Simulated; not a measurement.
# How the atoms sit in Ta₂O₅

Ta₂O₅, tetragonal, space group I4/mmm (No. 139); a = 5.241 Å and c = 9.577 Å. The picture shows the structure after relaxing cell and atoms with PBEsol.

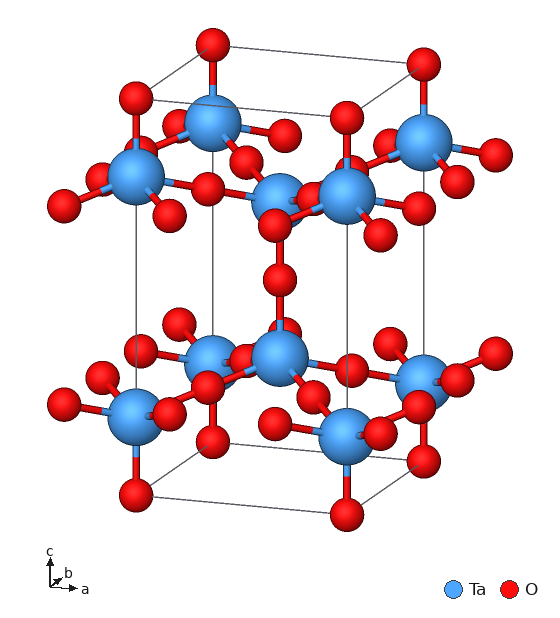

Thin lines mark the conventional cell. Atoms beyond the cell are drawn where they complete the neighbours of those inside.

## Exercises

1. By how many O atoms is Ta surrounded, and in which shape?
2. And seen from O: to which atoms is it bound?
3. Which formula do these two numbers give?

## Answers

1. Five O, at the corners of a square pyramid, 1.88–1.92 Å away.
2. To two Ta.
3. Each Ta has 5 bonds to O and each O has 2 to Ta, so there are 5/2 O for each Ta: Ta₂O₅.

Whether Ta₂O₅ takes this structure at room conditions isn't tested here.

Cost of the run (cell relaxation, PBEsol, Ta2O5, 7 atoms, k-mesh 6×6×6, cutoff 600 eV): 4.9 s of wall time on 8 threads of Arm Neoverse V1, shared host.
